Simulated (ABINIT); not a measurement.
**PbBrCl (P4/nmm): G0W0 with ABINIT, start to end**

How does a plane-wave GW calculation on PbBrCl (P4/nmm) run from the first input to the gap?

Method: LDA and many-body steps on it, plane waves, in ABINIT 10.8.3.

## 1. Set-up

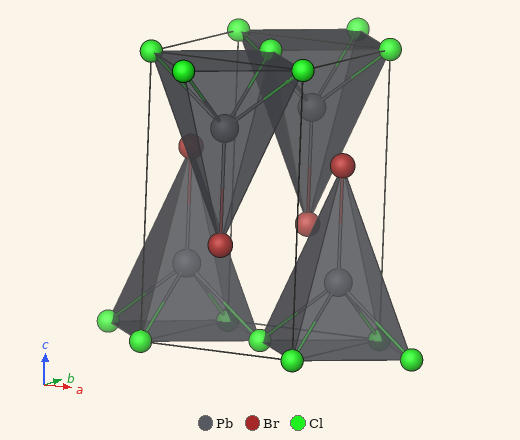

The cell as given, from a free direction (lead dark grey, bromine red, chlorine green). Some periodic images of atoms are drawn too.

The cell and positions are those that the Materials Project relaxed with its own functionals (PBE, PBE+U or r2SCAN), kept fixed. Spin-orbit coupling is left out unless a step names it.

## 2. Ground state

This step: ABINIT 10.8.3; DFT, LDA, plane waves, norm-conserving pseudopotentials.

The ground-state density comes first.

The input, run.abi:

```
acell 3*1.0 Angstrom
rprim 
  4.703055000000 0.000000000000 0.000000000000
  0.000000000000 4.703055000000 0.000000000000
  0.000000000000 0.000000000000 7.902407000000
ntypat 3
znucl 82 35 17
natom 6
typat 1 1 2 2 3 3
xred 
  0.500000000000 0.000000000000 0.766938000000
  0.000000000000 0.500000000000 0.233062000000
  0.000000000000 0.500000000000 0.635174000000
  0.500000000000 0.000000000000 0.364826000000
  0.000000000000 0.000000000000 0.000000000000
  0.500000000000 0.500000000000 0.000000000000
pp_dirpath "pseudos"
pseudos "Pb.upf, Br.upf, Cl.upf"
ecut 34
ngkpt 4 4 4
nshiftk 1
shiftk 0 0 0
kptopt 1
chksymbreak 0
nband 53
occopt 1
tolvrs 1e-10
nstep 60
prtwf 0
optforces 0
optstress 0
indata_prefix "in"
outdata_prefix "out"
tmpdata_prefix "tmp"
```

Run with:

```
> OMP_NUM_THREADS=1 mpirun -n 4 abinit run.abi > log
```

Numbers of over 12 decimals in the logs are rounded to 6 here.

The program printed:

```text
.Version 10.8.3 of ABINIT. v10.8.2 released Aug 2026.

 Symmetries : space group P4/n m m (#129); Bravais tP (primitive tetrag.)
================================================================================
 Values of the parameters that define the memory need of the present run
     intxc =       0    ionmov =       0      iscf =       7    lmnmax =       6
     lnmax =       6     mgfft =      80  mpssoang =       3    mqgrid =    3920
     natom =       6  nloc_mem =       1    nspden =       1   nspinor =       1
    nsppol =       1      nsym =      16    n1xccc =    2501    ntypat =       3
    occopt =       1   xclevel =       1
-    mband =          53        mffmem =           1         mkmem =           5
       mpw =       11204          nfft =      184320          nkpt =          18
================================================================================
  Rough estimation (10% accuracy) of disk space for files :
================================================================================

--------------------------------------------------------------------------------
------------- Echo of variables that govern the present computation ------------
--------------------------------------------------------------------------------
 -outvars: echo values of preprocessed input variables --------
            acell      1.8897261259E+00  1.8897261259E+00  1.8897261259E+00 Bohr

      chksymbreak           0
             ecut      3.40000000E+01 Hartree
-          fftalg         312

              ixc       -1012
              kpt      0.00000000E+00  0.00000000E+00  0.00000000E+00
                       2.50000000E-01  0.00000000E+00  0.00000000E+00
                       5.00000000E-01  0.00000000E+00  0.00000000E+00
                       2.50000000E-01  2.50000000E-01  0.00000000E+00
                       5.00000000E-01  2.50000000E-01  0.00000000E+00
                       5.00000000E-01  5.00000000E-01  0.00000000E+00
                       0.00000000E+00  0.00000000E+00  2.50000000E-01
                       2.50000000E-01  0.00000000E+00  2.50000000E-01
                       5.00000000E-01  0.00000000E+00  2.50000000E-01
   [... 7 further rows ...]
                       5.00000000E-01  2.50000000E-01  5.00000000E-01
                       5.00000000E-01  5.00000000E-01  5.00000000E-01
         kptrlatt        4    0    0      0    4    0      0    0    4
          kptrlen      3.55499436E+01
P           mkmem           5
            natom           6
            nband          53
            ngfft          48      48      80
             nkpt          18
            nstep          60
             nsym          16
           ntypat           3
              occ      2.000000  2.000000  2.000000  2.000000  2.000000  2.000000
                       2.000000  2.000000  2.000000  2.000000  2.000000  2.000000
                       2.000000  2.000000  2.000000  2.000000  2.000000  2.000000
                       2.000000  2.000000  2.000000  2.000000  2.000000  2.000000
                       2.000000  2.000000  2.000000  2.000000  2.000000  2.000000
                       2.000000  2.000000  2.000000  2.000000  2.000000  2.000000
                       2.000000  2.000000  2.000000  2.000000  2.000000  2.000000
                       2.000000  2.000000  2.000000  2.000000  0.000000  0.000000
                       0.000000  0.000000  0.000000  0.000000  0.000000
        optforces           0
        optstress           0
            prtwf           0
            rprim      4.7030550000E+00  0.0000000000E+00  0.0000000000E+00
[...]
spgroup         129

           tolvrs      1.00000000E-10

             xred      5.0000000000E-01  0.0000000000E+00  7.6693800000E-01
[...]
znucl       82.00000   35.00000   17.00000

================================================================================

 chkinp: Checking input parameters for consistency.

================================================================================
== DATASET  1 ==================================================================
-   mpi_nproc: 4, omp_nthreads: 1 (-1 if OMP is not activated)

--- !DatasetInfo
iteration_state: {dtset: 1, }
dimensions: {natom: 6, nkpt: 18, mband: 53, nsppol: 1, nspinor: 1, nspden: 1, mpw: 11204, }
cutoff_energies: {ecut:  34.0, pawecutdg:  -1.0, }
electrons: {nelect:   9.20000000E+01, charge:   0.00000000E+00, occopt:   1.00000000E+00, tsmear:   1.00000000E-02, }

 Real(R)+Recip(G) space primitive vectors, cartesian coordinates (Bohr,Bohr^-1):
 R(1)=  8.8874859  0.0000000  0.0000000  G(1)=  0.1125178  0.0000000  0.0000000
 R(2)=  0.0000000  8.8874859  0.0000000  G(2)=  0.0000000  0.1125178  0.0000000
 R(3)=  0.0000000  0.0000000 14.9333850  G(3)=  0.0000000  0.0000000  0.0669641
 Unit cell volume ucvol=  1.1795493E+03 bohr^3
 Angles (23,13,12)=  9.00000000E+01  9.00000000E+01  9.00000000E+01 degrees

 getcut: wavevector=  0.0000  0.0000  0.0000  ngfft=  48  48  80
         ecut(hartree)=     34.000   => boxcut(ratio)=   2.04093

--- Pseudopotential description ------------------------------------------------
- Pb Generated using ONCVPSP code by D. R. Hamann
- 82.00000  22.00000  180309                  znucl, zion, pspdat
12 -1012 2 -1 1638                            pspcod,pspxc,lmax,lloc,mmax
[...]
12 -1012 2 -1 1084                            pspcod,pspxc,lmax,lloc,mmax
     nproj     2     2     2
  pspatm : epsatm=   31.36108882
         --- l  ekb(1:nproj) -->
[...]
pspatm: atomic psp has been read  and splines computed

- Cl Generated using ONCVPSP code by D. R. Hamann
- 17.00000   7.00000  180309                  znucl, zion, pspdat
12 -1012 2 -1 1016                            pspcod,pspxc,lmax,lloc,mmax
     nproj     2     2     2
  pspatm : epsatm=    8.88507506
         --- l  ekb(1:nproj) -->
[...]
pspatm: atomic psp has been read  and splines computed

   1.24302950E+04                                ecore*ucvol(ha*bohr**3)
--------------------------------------------------------------------------------

_setup2: Arith. and geom. avg. npw (full set) are   11174.703   11174.685

================================================================================

--- !BeginCycle
iteration_state: {dtset: 1, }
solver: {iscf: 7, nstep: 60, nline: 4, wfoptalg: 0, }
tolerances: {tolvrs: 1.00E-10, }

     iter   Etot(hartree)      deltaE(h)  residm     vres2
 ETOT  1  -731.04088829823    -7.310E+02 1.042E+00 4.514E+02
 ETOT  2  -732.31564010262    -1.275E+00 2.577E-02 3.410E+01
 ETOT  3  -732.32326349709    -7.623E-03 1.286E-03 7.309E+00
 ETOT  4  -732.32383449765    -5.710E-04 8.904E-04 2.127E-01
 ETOT  5  -732.32384631270    -1.182E-05 2.916E-04 1.344E-01
 ETOT  6  -732.32385177706    -5.464E-06 3.970E-04 7.233E-03
 ETOT  7  -732.32385197078    -1.937E-07 1.281E-04 1.563E-03
 ETOT  8  -732.32385201361    -4.283E-08 1.727E-04 1.347E-04
 ETOT  9  -732.32385201945    -5.843E-09 5.093E-05 7.738E-06
 ETOT 10  -732.32385202038    -9.318E-10 6.883E-05 2.536E-07
 ETOT 11  -732.32385202040    -1.728E-11 1.933E-05 2.470E-09
 ETOT 12  -732.32385202043    -2.797E-11 2.646E-05 5.149E-10
 ETOT 13  -732.32385202040     3.365E-11 7.237E-06 3.130E-11

 At SCF step   13       vres2   =  3.13E-11 < tolvrs=  1.00E-10 =>converged.

--- !ResultsGS
iteration_state: {dtset: 1, }
comment   : Summary of ground state results
lattice_vectors:
- [  8.8874859,   0.0000000,   0.0000000, ]
- [  0.0000000,   8.8874859,   0.0000000, ]
- [  0.0000000,   0.0000000,  14.9333850, ]
lattice_lengths: [   8.88749,    8.88749,   14.93338, ]
lattice_angles: [ 90.000,  90.000,  90.000, ] # degrees, (23, 13, 12)
lattice_volume:   1.1795493E+03
convergence: {deltae:  3.365E-11, res2:  3.130E-11, residm:  7.237E-06, diffor:  0.000E+00, }
etotal    :  -7.32323852E+02
entropy   :   0.00000000E+00
fermie    :   9.48618493E-02
cartesian_stress_tensor: null
pressure_GPa: null
xred      :
- [  5.0000E-01,   0.0000E+00,   7.6694E-01, Pb]
- [  0.0000E+00,   5.0000E-01,   2.3306E-01, Pb]
- [  0.0000E+00,   5.0000E-01,   6.3517E-01, Br]
- [  5.0000E-01,   0.0000E+00,   3.6483E-01, Br]
- [  0.0000E+00,   0.0000E+00,   0.0000E+00, Cl]
- [  5.0000E-01,   5.0000E-01,   0.0000E+00, Cl]
cartesian_forces: null
force_length_stats: {min: null, max: null, mean: null, }

 Integrated electronic density in atomic spheres:
 ------------------------------------------------
 Atom  Sphere_radius  Integrated_density
[...]
================================================================================

 ----iterations are completed or convergence reached----

 Mean square residual over all n,k,spin=   95.533E-10; max=  72.375E-07
 reduced coordinates (array xred) for    6 atoms
[...]
0.000000000000      0.500000000000      0.233062000000
       0.000000000000      0.500000000000      0.635174000000
       0.500000000000      0.000000000000      0.364826000000
       0.000000000000      0.000000000000      0.000000000000
       0.500000000000      0.500000000000      0.000000000000
 rms dE/dt=  0.0000E+00; max dE/dt=  0.0000E+00; dE/dt below (all hartree)
    1       0.000000000000      0.000000000000      0.000000000000
    2       0.000000000000      0.000000000000      0.000000000000
    3       0.000000000000      0.000000000000      0.000000000000
    4       0.000000000000      0.000000000000      0.000000000000
    5       0.000000000000      0.000000000000      0.000000000000
    6       0.000000000000      0.000000000000      0.000000000000

 cartesian coordinates (angstrom) at end:
    1      2.351527     0.000000     6.060656
    2      0.000000     2.351527     1.841751
    3      0.000000     2.351527     5.019403
    4      2.351527     0.000000     2.883004
    5      0.000000     0.000000     0.000000
    6      2.351527     2.351527     0.000000
 length scales=  1.889726125908  1.889726125908  1.889726125908 bohr
              =  1.000000000000  1.000000000000  1.000000000000 angstroms
 prteigrs : about to open file out_EIG
 Fermi (or HOMO) energy (hartree) =   0.09486   Average Vxc (hartree)=  -0.36084
 Eigenvalues (hartree) for nkpt=  18  k points:
 kpt#   1, nband= 53, wtk=  0.01563, kpt=  0.0000  0.0000  0.0000 (reduced coord)
  -5.00351   -5.00349   -2.85548   -2.85548   -2.85548   -2.85548   -2.85450   -2.85450
  -2.07337   -2.07336   -2.07336   -2.07335   -2.07303   -2.07303   -2.07303   -2.07303
  -2.07293   -2.07292   -0.48157   -0.47978   -0.47878   -0.47869   -0.47856   -0.47856
  -0.47854   -0.47814   -0.47814   -0.47804   -0.42316   -0.38025   -0.37872   -0.36880
  -0.17105   -0.11977   -0.01848   -0.01848    0.03988    0.04226    0.04552    0.05556
   0.05556    0.06782    0.06782    0.07526    0.07526    0.07583    0.23558    0.23901
   0.23901    0.24392    0.29346    0.29346    0.32653
 prteigrs : prtvol=0 or 1, do not print more k-points.

--- !EnergyTerms
iteration_state     : {dtset: 1, }
comment             : Components of total free energy in Hartree
kinetic             :  2.87070944374541E+02
hartree             :  2.17312052339778E+02
xc                  : -1.29641757861502E+02
Ewald energy        : -3.78547573397681E+02
psp_core            :  1.05381730075737E+01
local_psp           : -6.62065793569325E+02
non_local_psp       : -7.69898969137795E+01
total_energy        : -7.32323852020395E+02
total_energy_eV     : -1.99275471944716E+04
band_energy         : -1.07936253257440E+02

== END DATASET(S) ==============================================================
================================================================================

 -outvars: echo values of variables after computation  --------
           etotal     -7.3232385202E+02
            nband          53
             nkpt          18
          spgroup         129
 [... the other variables as echoed above ...]

 Calculation completed.
```

Wall time 2.6 min (4 MPI ranks of Arm Neoverse V1, shared host); peak memory 0.56 GiB; 10 min of CPU time.

Numbers from this step:

* total energy: -19927.5472 eV
* gap: 2.947 eV
* k of the valence top: 0, 0, 0.5
* k of the conduction bottom: 0.25, 0.25, 0.5
* least direct gap: 3.085 eV

The gap is indirect, with the least direct gap 0.14 eV higher.

(Continued in part 2 of 3.)

[Paths, hosts, dates, memory and timing lines, banners, echoed tables and standing remarks are left out of the program output.]

[Logs are printed without paths, hosts, clocks, repeated set-up lines and the standing remarks that a program may print on its own settings, such as how far it seeks lower states.]

[Runs of the session that timed out or met a known fault of the program may be left out.]

[Hosts, paths, dates, database ids (printed as entryN), source tags and the programs' standing remarks are cut or masked in the printed files.]

[G0W0 gaps are taken among the corrected bands and points alone; a level outside them can change the order at an edge.]

[Where the unnamed code stands beside ABINIT at settings called matched, ABINIT's density can come from a denser mesh and the files from another edition; pairs whose starting gaps differed by over 0.03 eV were left out, so agreement reads better than it is.]
